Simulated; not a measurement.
# Angle-resolved view of the (001) face of NaBi (slab Na3Bi2), part 3 of 3

Aim: the bands that angle-resolved photoemission would see on the (001) face of NaBi (slab Na3Bi2), and the vacuum level. Spin–orbit coupling is left out of the bands unless a step names it.

DFT, LDA, plane-wave PAW, default files, scalar-relativistic.

So far, work function, upper face (eV): step 3 (relaxation) 2.90; step 4 (bands by layer) 2.87.

**5. Core holes**

System of this step: Na3Bi2. The cell holds 20 atoms: 12 Na and 8 Bi. Its edges and angles: a = 6.810 Å, b = 6.810 Å, c = 25.734 Å, α = 90.0°, β = 90.0°, γ = 90.0°. It derives from NaBi. How the cell was made: not stoichiometric; both faces alike. Regions: L1, 4 atoms (4 Na); L2, 4 atoms (4 Bi); L3, 4 atoms (4 Na); rest, 8 atoms (4 Bi and 4 Na). Vacuum lies along c.

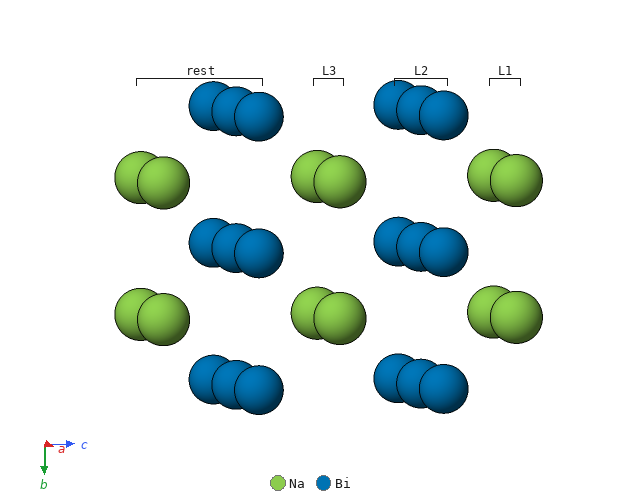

The cell of this step (sodium green, bismuth blue). Some periodic images of atoms are drawn too.

XPS shifts tell sites apart. Each chosen atom gets a core hole in a self-consistent pass of its own, in a cell repeated 2×2×1 to part the hole from its images.

The input, input.yaml:

```yaml
crystal:
  lattice:
    - [6.81040724, 0.0, 0.0]
    - [0.0, 6.81040724, 0.0]
    - [0.0, 0.0, 25.73427724]
  atoms:
    - { symbol: Na, position: [0.25, 0.25, 0.6729855986] }
    - { symbol: Na, position: [0.25, 0.75, 0.6729855986] }
    - { symbol: Na, position: [0.75, 0.25, 0.6729855986] }
    - { symbol: Na, position: [0.75, 0.75, 0.6729855986] }
    - { symbol: Bi, position: [0.5, 0.5, 0.590597775] }
    - { symbol: Bi, position: [0.5, 1.0, 0.590597775] }
    - { symbol: Bi, position: [1.0, 0.5, 0.590597775] }
    - { symbol: Bi, position: [1.0, 1.0, 0.590597775] }
    - { symbol: Na, position: [0.25, 0.25, 0.5] }
    - { symbol: Na, position: [0.25, 0.75, 0.5] }
    - { symbol: Na, position: [0.75, 0.25, 0.5] }
    - { symbol: Na, position: [0.75, 0.75, 0.5] }
    - { symbol: Bi, position: [0.5, 0.5, 0.409402225] }
    - { symbol: Bi, position: [0.5, 1.0, 0.409402225] }
    - { symbol: Bi, position: [1.0, 0.5, 0.409402225] }
    - { symbol: Bi, position: [1.0, 1.0, 0.409402225] }
    - { symbol: Na, position: [0.25, 0.25, 0.3270144014] }
    - { symbol: Na, position: [0.25, 0.75, 0.3270144014] }
    - { symbol: Na, position: [0.75, 0.25, 0.3270144014] }
    - { symbol: Na, position: [0.75, 0.75, 0.3270144014] }
kpoints:
  mp_grid: { grid: [6, 6, 1] }
scf:
  occupations: { method: fermi_dirac, width: 0.05 }
  n_extra_bands: 8
hamiltonian:
  xc: lda
  pseudopotentials: { kind: paw }
output:
  forces: true
  write_potential: true
  volumetric_format: []
  core_levels:
    shells: { Na: "1s", Bi: "4f" }
    counted_from: fermi_level
    add_spin: false
```

On the command line:

```
$ dft run input.yaml --threads 2 --pin off --max-ram 4096MiB --backend cpu --events-out ev --progress --plain --runs-dir out
```

Numbers of over 12 decimals in the logs are rounded to 6 here.

The program printed:

```text
[...]
Crystal: 20 atoms, lattice volume = 1193.598 Å³
Basis set: ecut = 420 eV, 23371 PW (Γ)
Bands: 122, of which v1, the nominal top of the filled ones, is band 114 counted from 1 (113 counted from 0)
Symmetry: 64 space group operations
[...]
k-points: 10 of 36
[...]
SCF iter   1: F=—  HF=-114290.372625 eV  |F-HF|=—  |Δ(HF+E_count)|=         —  Δρ=4.59e-3  dr2=3.87e-1  ethr=1.77e-3  ⟨swp⟩=7.5  Hψ=4855  notcnv=0
[...]
SCF iter   8: F=-114290.280280 eV  HF=-114290.280280 eV  |F-HF|=2.18e-8  |Δ(HF+E_count)|=   3.29e-8  Δρ=1.72e-6  dr2=4.13e-8  ethr=4.39e-11  ⟨swp⟩=9.9  Hψ=9448  notcnv=0
SCF 1 converged in 8 iterations: F = -114290.280280 eV  dr2 = 4.13e-8
[...]
── core hole 1/3: 1s of Na 0 ──
── 1s of Na 0: 1063.964 eV over the cell without the hole, in 12 iterations ──
── core hole 2/3: 4f of Bi 4 ──
── 4f of Bi 4: 157.275 eV over the cell without the hole, in 12 iterations ──
── core hole 3/3: 1s of Na 8 ──
── 1s of Na 8: 1063.845 eV over the cell without the hole, in 12 iterations ──
SCF converged after 8 iterations
Free energy (F): -114290.280280 eV
[...]
Internal energy: -114290.180498 eV  (E = F + TS)
E sigma→0 (E₀):  -114290.230389 eV
Entropy (-TS):   -0.099782 eV (-4.989 meV/atom)
Fermi energy:    1.741547 eV
[...]
--- Forces (eV/Å), atoms counted from 1 ---
  atom   1  Na    -0.00000000    -0.00000000     0.01497945
  atom   2  Na    -0.00000000     0.00000000     0.01497945
  atom   3  Na     0.00000000    -0.00000000     0.01497945
  atom   4  Na     0.00000000    -0.00000000     0.01497945
  atom   5  Bi     0.00000000     0.00000000     0.00508154
  atom   6  Bi     0.00000000     0.00000000     0.00508154
  atom   7  Bi    -0.00000000    -0.00000000     0.00508154
  atom   8  Bi    -0.00000000    -0.00000000     0.00508154
  atom   9  Na     0.00000000     0.00000000    -0.00000000
  atom  10  Na     0.00000000     0.00000000     0.00000000
  atom  11  Na     0.00000000     0.00000000    -0.00000000
  atom  12  Na     0.00000000     0.00000000    -0.00000000
  atom  13  Bi     0.00000000     0.00000000    -0.00508154
  atom  14  Bi    -0.00000000     0.00000000    -0.00508154
  atom  15  Bi    -0.00000000     0.00000000    -0.00508154
  atom  16  Bi    -0.00000000    -0.00000000    -0.00508154
  atom  17  Na     0.00000000    -0.00000000    -0.01497945
  atom  18  Na     0.00000000    -0.00000000    -0.01497945
  atom  19  Na    -0.00000000    -0.00000000    -0.01497945
  atom  20  Na    -0.00000000     0.00000000    -0.01497945
  max |Σ_I F_I| component: 3.47e-18 eV/Å
--- Band table (eV; the first three rows and the last of 10) ---
  k-point 0: bands = [... 110 lower, 0.8569, 1.5038, 1.5351, 2.4493, 2.9720, 2.9720, 3.4814, 3.4814, ... 4 higher]
  k-point 1: bands = [... 110 lower, 0.9353, 1.3251, 1.5845, 2.2373, 2.9140, 3.0597, 3.2780, 3.3083, ... 4 higher]
  k-point 2: bands = [... 110 lower, 0.8911, 1.0770, 1.6996, 1.7769, 1.7890, 1.9764, 2.2858, 2.7645, ... 4 higher]
  k-point 9: bands = [... 110 lower, 0.7947, 0.7947, 0.8233, 0.8233, 0.8233, 0.8233, 0.9759, 0.9759, ... 4 higher]
--- Core levels from the Fermi level (as output.core_levels.counted_from types it; a hole's nearest image at 6.8 Å) ---
  the holes have no spin, as output.core_levels.add_spin types it
  atom         alike  shell      binding/eV   shift/eV difference/eV images/eV   SCF
  Na 0             8     1s        1063.964     +0.000      1063.964         –    12
  Bi 4             8     4f         157.275     +0.000       157.275         –    12
  Na 8             4     1s        1063.845     -0.119      1063.845         –    12
  the dataset of Na with a 1s hole: scattering error 0.043 eV (0.000 eV in the local channel); free atom: scalar-relativistic, large and small components
  the dataset of Bi with a 4f hole: scattering error 0.004 eV; free atom: scalar-relativistic, large and small components
  the two lines of Bi's 4f: 4f5/2 +3.001 eV and 4f7/2 -2.251 eV off its levels, 3 : 4 in strength
```

Run time: 1.7 min. Hardware: 2 threads of AMD EPYC 9R45, shared host; peak memory 2.5 GiB.

Numbers from this step:

```yaml
free_energy: -114290.2803 eV
energy_at_zero_smearing: -114290.2304 eV
smearing_term_ts: 0.09978 eV
symmetry_operations: 64
```

Levels are total-energy differences with one electron taken from the core. The electron goes to the Fermi level, so the difference is a binding energy from E_F. The hole's nearest image is 6.8 Å away, and the holes carry no spin, so absolute levels are rough.

| atom | region | shell | level (eV) | shift (eV) | potential at nucleus, shift (V) | j lines (eV) | doubts |
| --- | --- | --- | --- | --- | --- | --- | --- |
| Na1 | layer 1 | 1s | 1063.96 | +0.12 | +0.53 | - | dataset error 0.04 eV |
| Bi5 | layer 2 | 4f | 157.28 | - | +0.00 | 160.28 / 155.02 | - |
| Na9 | layer 3 | 1s | 1063.84 | +0.00 | +0.00 | - | dataset error 0.04 eV |

Levels of p, d and f shells are means over their two j lines, weighted by degeneracy; the splitting comes from the atom's own solve. Shifts count from the last listed atom of each element. A higher potential at the nucleus binds core electrons more tightly, so that column is a rough initial-state shift.

The Na 1s lines of the listed atoms alone (other atoms of the cell aren't counted), as Gaussians 0.5 eV wide, no depth weighting. Table of intensity by Na 1s level; read off at these points:

| Na 1s level (eV) | intensity (%) |
| --- | --- |
| 1062.80 | 3.0e-4 |
| 1063.00 | 0.0208 |
| 1063.20 | 0.599 |
| 1063.40 | 7.33 |
| 1063.60 | 38.8 |
| 1063.80 | 89.5 |
| 1063.91 | 100 |
| 1064.00 | 91.1 |
| 1064.20 | 40.8 |
| 1064.40 | 8.01 |
| 1064.60 | 0.678 |
| 1064.80 | 0.0244 |
| 1065.00 | 3.7e-4 |

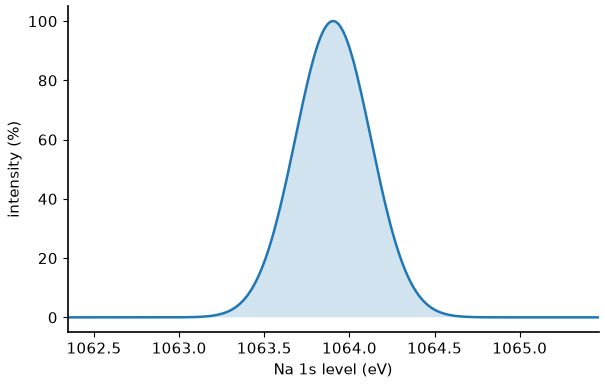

Intensity against Na 1s level.

**6. Summary of results**

```json
{
  "work function": "2.87 eV",
  "states held at the top": "1.74 eV at X (46 % on each face); 2.59 eV at X (45 % on each face); -2.65 eV at M (39 % on each face); 2.79 eV at Γ (38 % on each face)",
  "Na core shifts among the listed atoms, from the last listed one": "+0.00 to +0.12 eV"
}
```

In words: The Fermi level of the (001) face of NaBi (slab Na3Bi2) lies 2.87 eV below the vacuum. 4 levels of weight over 0.3 between −3.0 and 3.0 eV at the labelled points keep to the outer layers (over 36 % in the top region, under 6 % in the middle), as surface states do (in so thin a slab a quantum-well level with a node in the middle can look the same); of these the nearest to the zero is at 1.74 eV (X), an empty state that only inverse or two-photon photoemission would see. Core shifts: Na +0.00 to +0.12 eV. At 21.2 eV the valence spectrum has its highest listed peaks within 10.8 eV at 1.5 eV (Bi 6p), 2.8 eV (Bi 6p), 3.9 eV (Bi 6p) and 10.6 eV (Bi 6s). At 1486.7 eV the valence spectrum has its highest listed peaks within 13 eV at 1.5 eV (Bi 6p), 2.8 eV (Bi 6p), 3.9 eV (Bi 6p) and 10.6 eV (Bi 6s), and the deeper Bi 5d line at 22.4 eV is higher still (without the spin–orbit splitting that a measurement shows). The shell named is the one with most of the intensity, cross sections included, not always the one with most states there. The structure comes from a computed Materials Project entry, not from a measurement. Semilocal functionals put filled localised shells such as Bi 5d too near the top of the filled states. Small or evenly spaced maxima in the DOS and spectra can be ripples of the k-mesh or the slab's few quantum-well levels. Spin–orbit coupling is left out, which matters for the heavy atoms here. The slab's own atoms span 8.9 Å, so bulk bands appear as a few quantum-well levels, and states of the two faces can mix.

[Logs are printed without paths, hosts, clocks, repeated set-up lines and the standing remarks that a program may print on its own settings, such as how far it seeks lower states.]

[Hosts, paths, dates, database ids (printed as entryN), source tags and the programs' standing remarks are cut or masked in the printed files.]

[Maps of the electrostatic potential energy from the program leave out the sawtooth potential of an applied field or a dipole correction, so their vacuum need not be flat; work functions include it.]
